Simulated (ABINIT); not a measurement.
# A GW chain in ABINIT: P2Ru (Pnnm), part 3 of 3

How does a plane-wave GW calculation on P2Ru (Pnnm) run from the first input to the gap?

ABINIT 10.8.3; LDA and many-body steps on it, plane waves. Known limits of the many-body steps: not at the basis limit; no spin polarisation; d states lean on the start; no spin-orbit coupling; coarse k mesh.

So far. Step 3 (Bands along the symmetry lines): The gap is 0.461 eV, as in the run before at this level. Step 4 (Empty states on the mesh, 2×2×4 mesh, 143 bands): On this mesh the gap is 0.461 eV.

## 5. Screening, 2×2×4 mesh, 131 bands, screening to 130.6 eV

The RPA dielectric matrix is built and inverted for each q.

This step: RPA screening on LDA, plane waves, norm-conserving pseudopotentials.

run.abi

```
acell 3*1.0 Angstrom
rprim 
  5.116900000000 0.000000000000 0.000000000000
  0.000000000000 5.891500000000 0.000000000000
  0.000000000000 0.000000000000 2.870900000000
ntypat 2
znucl 15 44
natom 6
typat 1 1 1 1 2 2
xred 
  0.161700000000 0.372700000000 0.000000000000
  0.838300000000 0.627300000000 0.000000000000
  0.661700000000 0.127300000000 0.500000000000
  0.338300000000 0.872700000000 0.500000000000
  0.000000000000 -0.000000000000 0.000000000000
  0.500000000000 0.500000000000 0.500000000000
pp_dirpath "pseudos"
pseudos "P.upf, Ru.upf"
ecut 40
ngkpt 2 2 4
nshiftk 1
shiftk 0 0 0
kptopt 1
chksymbreak 0
istwfk *1
occopt 1
irdwfk 1
optdriver 3
nband 131
ecuteps 4.8
inclvkb 2
awtr 1
symchi 1
indata_prefix "in"
outdata_prefix "out"
tmpdata_prefix "tmp"
```

Command:

```bash
$ OMP_NUM_THREADS=1 mpirun -n 4 abinit run.abi > log
```

Numbers of over 12 decimals in the logs are rounded to 6 here.

What it wrote:

```text
.Version 10.8.3 of ABINIT. v10.8.2 released Aug 2026.

 Symmetries : space group Pn n m (# 58); Bravais oP (primitive ortho.)
[... echo of the input left out ...]
== DATASET  1 ==================================================================
-   mpi_nproc: 4, omp_nthreads: 1 (-1 if OMP is not activated)

--- !DatasetInfo
iteration_state: {dtset: 1, }
dimensions: {natom: 6, nkpt: 12, mband: 131, nsppol: 1, nspinor: 1, nspden: 1, mpw: 7104, }
cutoff_energies: {ecut:  40.0, pawecutdg:  -1.0, }
electrons: {nelect:   5.20000000E+01, charge:   0.00000000E+00, occopt:   1.00000000E+00, tsmear:   1.00000000E-02, }

 SCREENING: Calculation of the susceptibility and dielectric matrices

 Based on a program developped by R.W. Godby, V. Olevano, G. Onida, and L. Reining.
 Incorporated in ABINIT by V. Olevano, G.-M. Rignanese, and M. Torrent.
.Using double precision arithmetic ; gwpc =  8

[... cell and pseudopotentials left out ...]
--------------------------------------------------------------------------------

 ==== K-mesh for the wavefunctions ====
 Number of points in the irreducible wedge :    12
[... list of points left out ...]
 Together with  8 symmetry operations and time-reversal symmetry
 yields    16 points in the full Brillouin Zone.

 ==== Q-mesh for the screening function ====
 Number of points in the irreducible wedge :    12
[... list of points left out ...]
 Together with  8 symmetry operations and time-reversal symmetry
 yields    16 points in the full Brillouin Zone.

 setmesh: FFT mesh size selected  =    48x   54x   30
          total number of points  =        77760

 vcoul_init : cutoff-mode = AUXILIARY_FUNCTION
 q-points for optical limit:   1
     1)      0.000010    0.000020    0.000030

- screening: taking advantage of time-reversal symmetry
- Maximum band index for partially occupied states nbvw = 26
- Remaining bands to be divided among processors   nbcw = 105
- Number of bands treated by each node ~26

 Number of electrons calculated from density =   52.0000; Expected =   52.0000
 average of density, n =  0.089034
 r_s =    1.3893
 omega_plasma =   28.7828 [eV]

 calculating chi0 at frequencies [eV] :
  1    0.000000E+00    0.000000E+00
  2    0.000000E+00    2.878283E+01

--------------------------------------------------------------------------------
  q-point number  1        q = ( 0.000000, 0.000000, 0.000000) [r.l.u.]
--------------------------------------------------------------------------------
[... chi0 elements left out ...]
 For q-point:  0.000010 0.000020 0.000030
  dielectric constant =  15.9662
  dielectric constant without local fields =  16.8931

  Average fulfillment of the sum rule on Im[epsilon] for q-point    1 :     65.40  [%]
[... wings left out ...]
  q-point number  2        q = ( 0.500000, 0.000000, 0.000000) [r.l.u.]
--------------------------------------------------------------------------------
[... chi0 elements left out ...]
  Average fulfillment of the sum rule on Im[epsilon] for q-point    2 :     72.59  [%]

 [... 10 further q-points ...]
```

Elapsed: 3.3 min, on 4 MPI ranks of Arm Neoverse V1, shared host; peak memory 3.6 GiB.

This step gave:

| Quantity | Value |
| --- | --- |
| ε∞ with local fields, on this mesh, along the program's q direction | 15.97 |
| the same without local fields | 16.89 |
| plasma frequency | 28.78 eV |
| plane waves in the screening matrix | 295 |

Local fields lower ε∞ by 5 %. On a Γ-centred mesh this coarse the value itself is usually too large, while a short band sum pulls it down.

## 6. Self-energy, 2×2×4 mesh, 131 bands, screening to 130.6 eV

The self-energy is evaluated for the states that the input lists, and the levels follow from it, in one-shot runs by the linearised quasiparticle equation.

This step: G0W0 on LDA, plane waves, norm-conserving pseudopotentials.

run.abi: that of step 5 with these lines changed.

```diff
@@ -27,8 +27,19 @@
 irdwfk 1
-optdriver 3
+optdriver 4
 nband 131
+gwcalctyp 0
+ecutsigx 40
+symsigma 1
+nkptgw 3
+kptgw 
+  0.0000000000 0.5000000000 0.5000000000
+  0.0000000000 0.0000000000 0.2500000000
+  0.0000000000 0.0000000000 0.0000000000
+bdgw 
+  25 28
+  25 28
+  25 28
 ecuteps 4.8
-inclvkb 2
-awtr 1
-symchi 1
+irdscr 1
+ppmodel 1
 indata_prefix "in"
```

What it wrote:

```text
.Version 10.8.3 of ABINIT. v10.8.2 released Aug 2026.

 Symmetries : space group Pn n m (# 58); Bravais oP (primitive ortho.)
[... echo of the input left out ...]
== DATASET  1 ==================================================================
-   mpi_nproc: 4, omp_nthreads: 1 (-1 if OMP is not activated)

--- !DatasetInfo
iteration_state: {dtset: 1, }
dimensions: {natom: 6, nkpt: 12, mband: 131, nsppol: 1, nspinor: 1, nspden: 1, mpw: 7104, }
cutoff_energies: {ecut:  40.0, pawecutdg:  -1.0, }
electrons: {nelect:   5.20000000E+01, charge:   0.00000000E+00, occopt:   1.00000000E+00, tsmear:   1.00000000E-02, }

 SIGMA: Calculation of the GW corrections

 Based on a program developped by R.W. Godby, V. Olevano, G. Onida, and L. Reining.
 Incorporated in ABINIT by V. Olevano, G.-M. Rignanese, and M. Torrent.
.Using double precision arithmetic ; gwpc =  8

[... cell and pseudopotentials left out ...]
--------------------------------------------------------------------------------

 ==== K-mesh for the wavefunctions ====
 Number of points in the irreducible wedge :    12
[... list of points left out ...]
 Together with  8 symmetry operations and time-reversal symmetry
 yields    16 points in the full Brillouin Zone.

 ==== Q-mesh for screening function ====
 Number of points in the irreducible wedge :    12
[... list of points left out ...]
 Together with  8 symmetry operations and time-reversal symmetry
 yields    16 points in the full Brillouin Zone.

 vcoul_init : cutoff-mode = AUXILIARY_FUNCTION
 q-points for optical limit:   1
     1)      0.000010    0.000020    0.000030
 setmesh: FFT mesh size selected  =    60x   64x   32
          total number of points  =       122880

 Number of electrons calculated from density =   52.0000; Expected =   52.0000
 average of density, n =  0.089034
 r_s =    1.3893
 omega_plasma =   28.7828 [eV]

 === KS Band Gaps ===
  >>>> For spin  1
   Minimum direct gap =   1.3356 [eV], located at k-point      :   0.0000  0.5000  0.5000
   Fundamental gap    =   0.4606 [eV], Top of valence bands at :   0.0000  0.5000  0.5000
                                       Bottom of conduction at :   0.0000  0.0000  0.2500
 SIGMA fundamental parameters:
 PLASMON POLE MODEL  1
 number of plane-waves for SigmaX                 7043
 number of plane-waves for SigmaC and W            295
 number of plane-waves for wavefunctions          7043
 number of bands                                   131
 number of independent spin polarizations            1
 number of spinorial components                      1
 number of k-points in IBZ                          12
 number of q-points in IBZ                          12
 number of symmetry operations                       8
 number of k-points in BZ                           16
 number of q-points in BZ                           16
 number of frequencies for dSigma/dE                 9
 frequency step for dSigma/dE [eV]                0.25
 number of omega for Sigma on real axis              0
 max omega for Sigma on real axis  [eV]           0.00
 zcut for avoiding poles [eV]                     0.10

 EPSILON^-1 parameters (SCR file):
 dimension of the eps^-1 matrix on file            295
 dimension of the eps^-1 matrix used               295
 number of plane-waves for wavefunctions          7043
 number of bands                                   131
 number of q-points in IBZ                          12
 number of frequencies                               2
 number of real frequencies                          1
 number of imag frequencies                          1

 matrix elements of self-energy operator (all in [eV])

 Perturbative Calculation

--- !SelfEnergy_ee
iteration_state: {dtset: 1, }
kpoint     : [   0.000,    0.500,    0.500, ]
spin       : 1
KS_gap     :    1.336
QP_gap     :    2.481
Delta_QP_KS:    1.145
data: !SigmaeeData |
     Band     E0 <VxcDFT>   SigX SigC(E0)      Z dSigC/dE  Sig(E)    E-E0       E
       25  10.503 -13.257 -15.037   1.639   0.797  -0.255 -13.369  -0.112  10.390
       26  10.503 -13.257 -15.037   1.639   0.797  -0.255 -13.369  -0.112  10.390
       27  11.838 -19.920 -15.490  -3.095   0.774  -0.292 -18.887   1.033  12.871
       28  11.838 -19.920 -15.490  -3.095   0.774  -0.292 -18.887   1.033  12.871

--- !SelfEnergy_ee
iteration_state: {dtset: 1, }
kpoint     : [   0.000,    0.000,    0.250, ]
spin       : 1
KS_gap     :    1.342
QP_gap     :    2.056
Delta_QP_KS:    0.714
data: !SigmaeeData |
     Band     E0 <VxcDFT>   SigX SigC(E0)      Z dSigC/dE  Sig(E)    E-E0       E
       25   9.444 -16.032 -18.031   2.413   0.787  -0.271 -15.706   0.326   9.770
       26   9.621 -14.832 -17.083   2.386   0.786  -0.272 -14.726   0.106   9.727
       27  10.963 -18.220 -14.983  -2.185   0.780  -0.282 -17.400   0.820  11.783
       28  11.306 -15.157 -11.323  -3.149   0.787  -0.271 -14.618   0.539  11.845

--- !SelfEnergy_ee
iteration_state: {dtset: 1, }
kpoint     : [   0.000,    0.000,    0.000, ]
spin       : 1
KS_gap     :    1.832
QP_gap     :    1.341
Delta_QP_KS:   -0.491
data: !SigmaeeData |
     Band     E0 <VxcDFT>   SigX SigC(E0)      Z dSigC/dE  Sig(E)    E-E0       E
       25   9.971 -20.317 -23.674   4.236   0.768  -0.301 -19.641   0.675  10.646
       26  10.237 -20.756 -24.103   4.266   0.768  -0.302 -20.050   0.706  10.943
       27  12.069 -12.398  -8.683  -3.443   0.792  -0.263 -12.183   0.215  12.284
       28  13.580 -12.538  -8.022  -4.211   0.786  -0.273 -12.299   0.239  13.819

== END DATASET(S) ==============================================================
================================================================================

 -outvars: echo values of variables after computation  --------
           etotal      0.0000000000E+00
            nband         131
             nkpt          12
          spgroup          58
 [... the other variables as echoed above ...]

 Calculation completed.
```

Wall time 30 s (4 MPI ranks); peak memory 2.6 GiB.

This step gave:

```
G0W0 gap on the points computed              : 0.8400 eV
starting gap on the mesh                     : 0.4607 eV
k of the valence top                         : 0, 0, 0
k of the conduction bottom                   : 0, 0, 0.25
Z at the valence top                         : 0.768
Z at the conduction bottom                   : 0.78
least direct G0W0 gap on the computed points : 1.341 eV
```

The gap on the mesh goes from 0.46 eV to 0.84 eV, a correction of +0.38 eV.

Limits: finite bands, cutoff and mesh; no spin polarisation; d states lean on the start; no spin-orbit coupling; coarse k mesh. v1 is the top filled band, c1 the lowest empty one. The levels before and after the correction (eV, zero at the valence-band top of each column):

|  | conduction bottom | valence top |
| --- | --- | --- |
| Kohn-Sham | 0.46 | 0.00 |
| G0W0 | 0.84 | 0.00 |

|  | level | energy (eV) |
| --- | --- | --- |
| Kohn-Sham | (0 0 0.25) v2 | -1.059 |
| Kohn-Sham | (0 0 0.25) v1 | -0.882 |
| Kohn-Sham | (0 0 0.25) c1 | 0.461 |
| Kohn-Sham | (0 0 0.25) c2 | 0.804 |
| Kohn-Sham | Γ v2 | -0.531 |
| Kohn-Sham | Γ v1 | -0.266 |
| Kohn-Sham | Γ c1 | 1.566 |
| Kohn-Sham | Γ c2 | 3.077 |
| G0W0 | (0 0 0.25) v2 | -1.173 |
| G0W0 | (0 0 0.25) v1 | -1.216 |
| G0W0 | (0 0 0.25) c1 | 0.840 |
| G0W0 | (0 0 0.25) c2 | 0.902 |
| G0W0 | Γ v2 | -0.297 |
| G0W0 | Γ v1 | 0.000 |
| G0W0 | Γ c1 | 1.341 |
| G0W0 | Γ c2 | 2.876 |

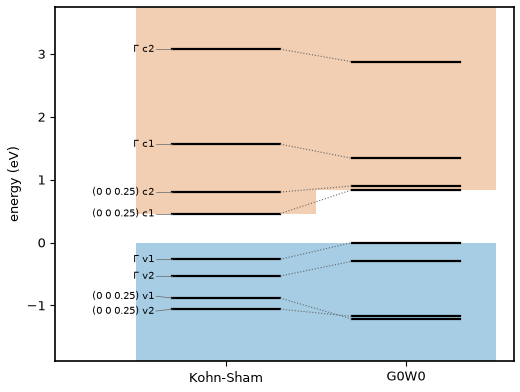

Levels before and after the correction. Shaded: valence and conduction bands.

## 7. Where the time went

Times are wall times on 4 MPI ranks of Arm Neoverse V1, shared host, good to a factor of about two.

| step | time | share | memory (GiB) |
| --- | --- | --- | --- |
| ground state | 2 min | 20 % | 0.49 |
| bands along the symmetry lines | 2.2 min | 22 % | 0.63 |
| empty states on the mesh | 2 min | 20 % | 0.51 |
| screening | 3.3 min | 33 % | 3.6 |
| self-energy | 30 s | 5 % | 2.6 |

## 8. What came out

```yaml
lda_gap: 0.46 eV, indirect
g0w0_gap_on_the_mesh: 0.84 eV
gw_settings: 2×2×4 mesh, 131 bands, screening to 130.6 eV, Godby-Needs plasmon pole
known_limits: not at the basis limit; no spin polarisation; d states lean on the start; no spin-orbit coupling; coarse k mesh
```

In words: G0W0 moves the gap on the mesh from 0.46 eV to 0.84 eV (+0.38 eV), with Z of 0.77 and 0.78 at the edges. Local fields lower the RPA ε∞ on this mesh from 16.89 to 15.97; a Γ-centred mesh this coarse tends to raise both, most where the direct gap is narrow, while a short band sum lowers them. Only 3 of the mesh's irreducible points were corrected, so a valley elsewhere could overtake. The dearest step here is «screening». Bands and cutoff are finite, so the gap is not at the basis limit. The miss can reach some tenths of an eV and take either sign; the mesh is an error of its own. In the G0W0 run levels were corrected at 3 k points alone, so a gap called «on the mesh» is the least over those, and an edge elsewhere would be missed. The 2×2×4 mesh is coarse for this cell, which bears on the long-range parts of exchange and screening. The runs have no spin polarisation. For a closed low-spin shell that is the natural state; where a d or f shell is open it is a constraint, and the gap is then not the crystal's own. With d states at the gap, one-shot GW leans hard on its start. The many-body steps are scalar-relativistic: spin-orbit coupling is not in them.

[Paths, hosts, dates, memory and timing lines, banners, echoed tables and standing remarks are left out of the program output.]

[Logs are printed without paths, hosts, clocks, repeated set-up lines and the standing remarks that a program may print on its own settings, such as how far it seeks lower states.]

[Runs of the session that timed out or met a known fault of the program may be left out.]

[Hosts, paths, dates, database ids (printed as entryN), source tags and the programs' standing remarks are cut or masked in the printed files.]

[G0W0 gaps are taken among the corrected bands and points alone; a level outside them can change the order at an edge.]

[Where the unnamed code stands beside ABINIT at settings called matched, ABINIT's density can come from a denser mesh and the files from another edition; pairs whose starting gaps differed by over 0.03 eV were left out, so agreement reads better than it is.]
